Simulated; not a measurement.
# The crystal structure of NaCl

NaCl in the cubic space group Fm3̄m; a = 5.694 Å. The picture shows the structure after relaxing cell and atoms with PBE.

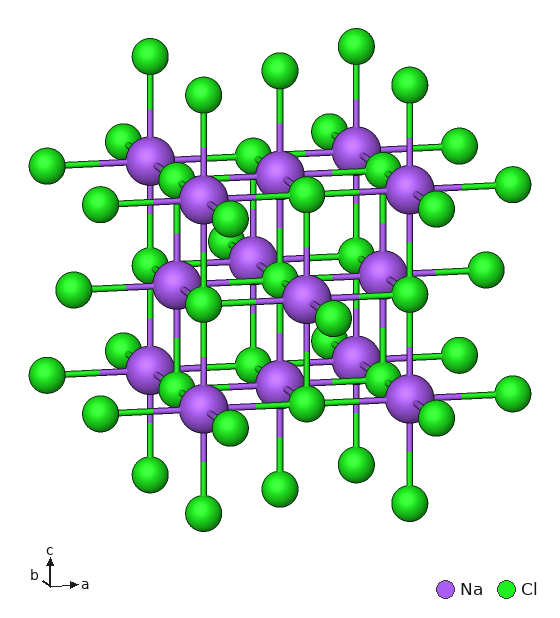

Atoms beyond the cell are drawn where they complete the neighbours of those inside.

**How many Cl atoms surround each Na, and how are they arranged?** Six Cl, at the corners of a regular octahedron, 2.85 Å away.

**And seen from Cl: to which atoms is it bound?** To six Na.

**Which formula do these two numbers give?** Each Na has 6 bonds to Cl and each Cl has 6 to Na, so there is 6/6 = 1 Cl for each Na: NaCl.

Measured cost: 1.3 s on 4 threads of Arm Neoverse V2, shared host (cell relaxation, PBE, NaCl, 2 atoms, k-mesh 6×6×6, cutoff 420 eV).
